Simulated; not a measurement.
ZnCu₃: single-point calculation

System: ZnCu₃ (R-3m, 4 atoms in the cell).
Method: DFT PBEsol, scalar-relativistic, plane waves, PAW, no spin polarisation.

The structure derives from a Materials Project entry.

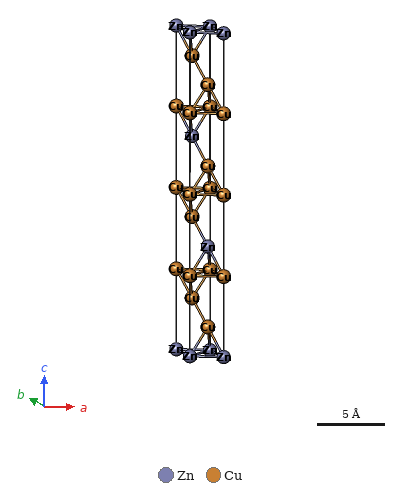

Figure 1. The input geometry (ball-and-stick view of the cell 3 times as large as that of the calculation, set on its symmetry axes, seen slightly off an axis). Near neighbours in the crystal (not all of them lie inside the picture): Zn has 6 Cu at 2.60 Å and 6 Zn at 2.57 Å; Cu has 9 Cu at 2.53 to 2.57 Å and 3 Zn at 2.60 Å; Cu has 12 Cu at 2.53 to 2.57 Å.

The input:
```yaml
crystal:
  lattice:
    - [-1.2834379833, 2.2229797954, 0.0]
    - [-2.5668759666, 0.0, 0.0]
    - [-1.2834379833, 0.7409932651, 8.3776402565]
  atoms:
    - { symbol: Zn, position: [0.0, 0.0, 0.0] }
    - { symbol: Cu, position: [0.75150348, 0.75150348, 0.74548956] }
    - { symbol: Cu, position: [0.5, 0.5, 0.5] }
    - { symbol: Cu, position: [0.24849652, 0.24849652, 0.25451044] }
basis:
  ecutwfc: 420
  fft_grid_basis: typed
kpoints:
  mp_grid: { grid: [15, 15, 16] }
hamiltonian:
  xc: pbesol
  pseudopotentials: { kind: paw }
scf:
  occupations: { method: gaussian, width: 0.05 }
output:
  forces: true
  stress: true
  eigenvalues: true
  bader: true
  write_density: true
  volumetric_format: npy
```

Command:
```bash
dft run input.yaml --threads 1 --pin off --max-ram 2560MiB --backend cpu --events-out ev --progress --plain --runs-dir out
```

Output:
```
Warning: crystal.symmetry: narrowed to the stabiliser of the k-point mesh — unitary ops 12 → 4; excluded 8 operations that carry a point of the 15×15×16 mesh (shift [0, 0, 0]) off the mesh (the run samples exactly the mesh kpoints.mp_grid names, as under crystal.symmetry.detect: false, and its converged state has the mesh's symmetry, not the crystal's; ε∞, the Born charges and the force constants of a linear response (`dielectric:` by the response, `phonons.method: dfpt`) are averaged over those of the crystal's operations that the state keeps within a tolerance, where `mesh_tensors`, `unaveraged_element` or `gamma_mean_max_change_ev_ang2` stands beside them; a row that `dielectric.field_direction` solves alone is averaged likewise, with nothing beside; a Γ-centred mesh of equal divisions is mapped onto itself by every operation and keeps the whole group, as does a half-shifted one under kpoints.further_shifts: images)
Engine: dft, aarch64-unknown-linux-gnu
Pseudopotentials: kind: paw
Pseudopotential: Zn, paw, valence charge 12, recommended cutoff 420 eV (normal), Zn.paw
Pseudopotential: Cu, paw, valence charge 19, recommended cutoff 420 eV (normal), Cu.paw
Functional definition: PBEsol
  exchange = pbesol_x
  correlation = pbesol_c
Crystal: 4 atoms, lattice volume = 47.804 Å³
Basis set: ecut = 420 eV, 975 PW (Γ), exchange–correlation on 36×36×120 points (8 copies of the dense FFT grid, shifted against one another)
Bands: 42, of which v1, the nominal top of the filled ones, is band 35 counted from 1 (34 counted from 0)
Symmetry: 4 space group operations
k-points: 968 of 3600
Non-local potential: Zn, projectors of the file, l = 0: 2, l = 1: 2, l = 2: 3, l = 3: 1
Non-local potential: Cu, projectors of the file, l = 0: 3, l = 1: 2, l = 2: 3, l = 3: 1
PAW form: soft (Blöchl's): semilocal exchange-correlation on the pseudo side does not see the compensation charge
PAW frozen core: Zn, regenerated for the run's functional, and the local potential with it (the file was generated under x = pbe(κ = 0.804, μ = 0.2195149727645171), c = pbe(β = 0.06672455060314922))
PAW frozen core: Cu, regenerated for the run's functional, and the local potential with it (the file was generated under x = pbe(κ = 0.804, μ = 0.2195149727645171), c = pbe(β = 0.06672455060314922))
PAW one-centre angular grid: Zn, 590 points (default); XC on 64 Gauss nodes
PAW one-centre angular grid: Cu, 590 points (default); XC on 64 Gauss nodes
Initial density: superposition of atomic densities (neutral atoms: chi_scale 0, normalization atom), corrected by the library's trained network
Initial wavefunctions: pseudopotential atomic-orbital guess
Functional: x = pbesol(κ = 0.804, μ = 0.12345679012345678), c = pbesol(β = 0.046)
SCF iter   1: F=—  HF=-23047.327635 eV  |F-HF|=—  |Δ(HF+E_count)|=         —  Δρ=1.75e-2  dr2=7.81e-2  ethr=1.77e-3  ⟨swp⟩=5.8  Hψ=147798  notcnv=0  defer=82
preconditioner: auto → Kerker (q_TF=auto, 2.900 Å⁻¹)  [metal: Δε(μ)=0.010 eV  Ē_g=11.330 eV  σ=0.050 eV  W_gap=0.11  n_scr=18 (ndim 8)  ℏωp=36.0 eV  f_vac=0.000  D(μ)=1.57/eV (n_scr^D=6)]
SCF iter   2: F=—  HF=-23047.311607 eV  |F-HF|=—  |Δ(HF+E_count)|=   1.60e-2  Δρ=1.73e-3  dr2=9.79e-4  ethr=1.13e-4  ⟨swp⟩=2.0  Hψ=68655  notcnv=0  defer=2226
SCF iter   3: F=—  HF=-23047.310923 eV  |F-HF|=—  |Δ(HF+E_count)|=   6.84e-4  Δρ=1.92e-3  dr2=1.19e-3  ethr=1.42e-6  ⟨swp⟩=2.1  Hψ=70641  notcnv=0  defer=2226
SCF iter   4: F=—  HF=-23047.310501 eV  |F-HF|=—  |Δ(HF+E_count)|=   4.22e-4  Δρ=2.21e-4  dr2=1.40e-5  ethr=1.42e-6  ⟨swp⟩=2.0  Hψ=49166  notcnv=0  defer=2226
SCF iter   5: F=—  HF=-23047.310535 eV  |F-HF|=—  |Δ(HF+E_count)|=   3.34e-5  Δρ=1.84e-4  dr2=2.03e-5  ethr=2.03e-8  ⟨swp⟩=2.1  Hψ=72713  notcnv=0  defer=2226
SCF iter   6: F=—  HF=-23047.310530 eV  |F-HF|=—  |Δ(HF+E_count)|=   4.22e-6  Δρ=4.59e-5  dr2=3.15e-6  ethr=2.03e-8  ⟨swp⟩=2.1  Hψ=58578  notcnv=0  defer=2226
SCF iter   7: F=—  HF=-23047.310530 eV  |F-HF|=—  |Δ(HF+E_count)|=   1.13e-7  Δρ=2.96e-5  dr2=7.64e-7  ethr=4.56e-9  ⟨swp⟩=2.3  Hψ=60070  notcnv=0  defer=2226
SCF iter   8: F=—  HF=-23047.310530 eV  |F-HF|=—  |Δ(HF+E_count)|=   1.57e-7  Δρ=1.59e-5  dr2=1.49e-7  ethr=1.11e-9  ⟨swp⟩=2.3  Hψ=56698  notcnv=0  defer=2226
SCF iter   9: F=-23047.310530 eV  HF=-23047.310530 eV  |F-HF|=2.28e-9  |Δ(HF+E_count)|=   2.60e-8  Δρ=3.76e-6  dr2=6.38e-9  ethr=1.45e-10  ⟨swp⟩=7.9  Hψ=174995  notcnv=0
SCF 1 converged in 9 iterations: F = -23047.310530 eV  dr2 = 6.38e-9
  greatest PAW one-centre occupation: 1.000 electrons in one spin orbital (limit 2), on the Cu atom at site 3 (counted from 0), in its partial waves of l = 0
SCF converged after 9 iterations
Free energy (F): -23047.310530 eV
Harris-Foulkes:  -23047.310530 eV  (|F-HF|=2.28e-9)
Internal energy: -23047.308472 eV  (E = F + TS)
E sigma→0 (E₀):  -23047.309501 eV
Entropy (-TS):   -0.002058 eV (-0.515 meV/atom)
Fermi energy:    16.041476 eV
--- Per-component energies (eV) ---
  E_band       = -1019.656477
  E_kinetic    = 1033.439194
  E_local      = -14562.367818  (includes V_loc(G=0)·N_el)
  E_nonlocal   = 1785.465145
  E_hartree    = 6431.192555
  E_xc         = -404.875608
  E_vxc        = -401.417767  (∫ρ·V_xc dr)
  E_paw        = -6665.599581  (= ΣΔE_a)
  E_vpaw       = -1737.158840  (= ΣTr[D̂ρ^β])
  E_aug_tail   = 0.000322  (compensation charges beyond the density's cutoff)
  E_ewald      = -10665.978643
  E_core_change = 1.415961  (= ΣΔE_core)
  E_smearing   = -0.002058  (= −TS)
  E_closure    = 0.000000  (closes the sum)
  Σ components = -23047.310530   (vs F -23047.310530, Δ=0.00e0)
--- Forces (eV/Å), atoms counted from 1 ---
  atom   1  Zn     0.00000000     0.00000000     0.00000000
  atom   2  Cu    -0.00005590     0.00003227    -0.01214675
  atom   3  Cu     0.00000000     0.00000000     0.00000000
  atom   4  Cu     0.00005590    -0.00003227     0.01214675
  max |Σ_I F_I| component: 0.00e0 eV/Å
--- Stress (GPa, compression-positive) ---
       -1.286031       0.009975      -0.089232
        0.009975      -1.274513       0.051518
       -0.089232       0.051518      -2.277722
  P = ⅓ Tr σ = -1.6128 GPa (-16.128 kbar)
--- Band table (eV; the first three rows and the last of 968) ---
  k-point 0: bands = ["-96.4589", "-96.4586", "-96.2898", "-54.0133", "-54.0046", "-53.9283", "-53.9281", "-53.9280", "-53.9278", "-53.8053", "-53.7701", "-53.7697", "5.4485", "7.2850", "8.2147", "8.2147", "8.2805", "8.4954", "8.8209", "8.8210", "11.0962", "12.3767", "12.8475", "12.8746", "12.8747", "12.9587", "12.9587", "12.9831", "12.9835", "13.6729", "13.6733", "13.6799", "13.6800", "14.1488", "14.1493", "14.2398", "18.5280", "27.3641", "27.4096", "35.9519", "35.9521", "36.0848"]
  k-point 1: bands = ["-96.4589", "-96.4586", "-96.2898", "-54.0133", "-54.0046", "-53.9283", "-53.9281", "-53.9280", "-53.9278", "-53.8053", "-53.7701", "-53.7697", "5.4531", "7.2750", "8.1626", "8.2147", "8.2147", "8.6374", "8.8210", "8.8210", "11.0896", "12.3790", "12.8475", "12.8740", "12.8740", "12.9593", "12.9593", "12.9829", "12.9833", "13.6720", "13.6724", "13.6813", "13.6814", "14.1484", "14.1489", "14.1912", "18.6012", "26.6389", "28.1486", "35.9524", "35.9526", "36.0886"]
  k-point 2: bands = ["-96.4589", "-96.4586", "-96.2898", "-54.0133", "-54.0046", "-53.9283", "-53.9281", "-53.9280", "-53.9278", "-53.8053", "-53.7701", "-53.7697", "5.4665", "7.2444", "8.0062", "8.2147", "8.2147", "8.8210", "8.8210", "8.8664", "11.0690", "12.3860", "12.8478", "12.8722", "12.8723", "12.9610", "12.9611", "12.9825", "12.9829", "13.6704", "13.6707", "13.6845", "13.6846", "14.0567", "14.1473", "14.1478", "18.8101", "25.9064", "28.9222", "35.9531", "35.9533", "36.0996"]
  k-point 967: bands = ["-96.4499", "-96.4499", "-96.2812", "-54.0082", "-54.0054", "-53.9991", "-53.9951", "-53.9506", "-53.9501", "-53.8440", "-53.8010", "-53.7917", "7.3716", "7.7811", "8.4782", "8.6128", "9.0672", "11.0027", "11.1623", "11.5980", "11.6042", "12.0428", "12.5436", "12.8435", "12.8871", "12.9653", "13.2943", "13.6994", "13.9252", "14.0463", "14.2335", "14.3150", "15.2138", "15.2525", "16.6906", "16.8416", "18.7087", "20.0722", "23.0457", "24.2898", "25.0499", "25.6331"]
--- Bader charges: 4 sites ---
  site symbol  charge [e]  shift [e]
     0     Zn      0.1085     0.0009
     1     Cu     -0.0539     0.0004
     2     Cu     -0.0006     0.0000
     3     Cu     -0.0540     0.0004
  estimated error of the sums over rays = 2.5e-4 e
```

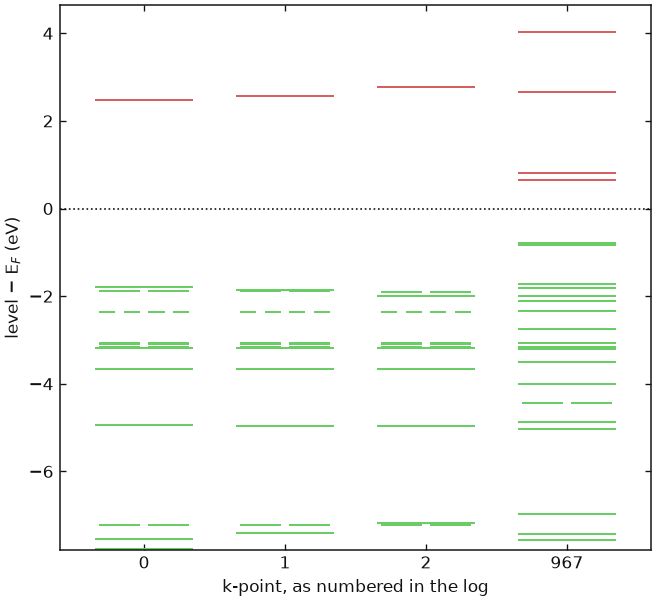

Figure 2. Kohn–Sham levels near the Fermi level (dotted) at the few k-points that the log prints; levels within 0.02 eV of each other stand side by side. The system is metallic on the full mesh.

Summary:

| quantity | value |
| --- | --- |
| outcome | converged |
| space group (tolerance 0.01 Å) | R-3m (166) |
| electrons treated | 69 |
| free energy | −23047.3105 eV |
| Fermi energy | 16.041 eV |
| gap on the k-point mesh | none (metallic) |
| pressure | −1.61 GPa |
| largest force (length of the vector) | 0.012 eV/Å |
| hardware | 1 thread of Arm Neoverse N1, 98 GiB of memory available, shared host |
| wall time | 3.8 min |
| peak memory | 1.4 GiB |

Notes:

The program warns: the k-point mesh lowers the symmetry that the run can use.
